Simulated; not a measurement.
# Li: Eliashberg function

Lithium (Li) in the cubic space group Im3̄m, with a = 3.434 Å. Computed with PBE: phonons by linear response on 6 × 6 × 6 wavevectors and couplings interpolated to a 40 × 40 × 40 mesh, at the computed lattice constants.

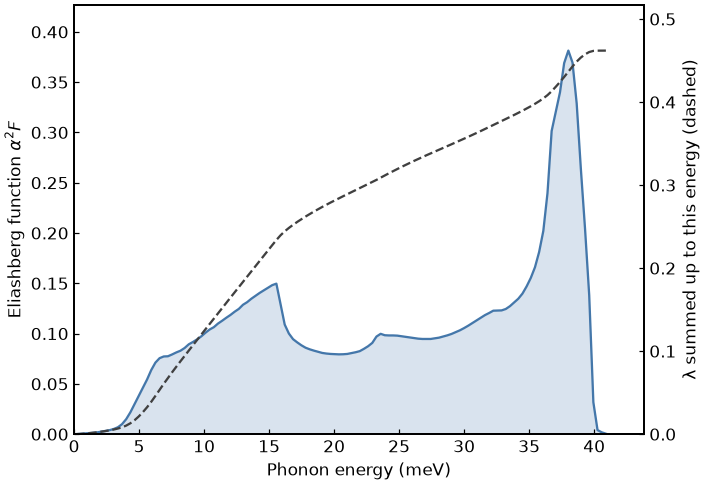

α²F counts the phonons at each energy, weighted by how strongly they scatter electrons at the Fermi level; λ is twice the integral of α²F(ω)/ω. The dashed line ends at λ = 0.46. Phonons under 15.4 meV supply half of it. The logarithmic mean of the phonon energies, weighted by the coupling, is 15.2 meV. With μ* = 0.1 for the Coulomb repulsion the Allen–Dynes formula turns these numbers into a superconducting transition near 2 K, an estimate that depends strongly on λ and μ*.

Measured cost: 11 min on 4 threads of Arm Neoverse V2, shared host (DFPT phonons and electron-phonon coupling, PBE, Li, 1 atom, k-mesh 24×24×24, cutoff 420 eV, q-mesh 6×6×6, dense mesh 40×40×40).
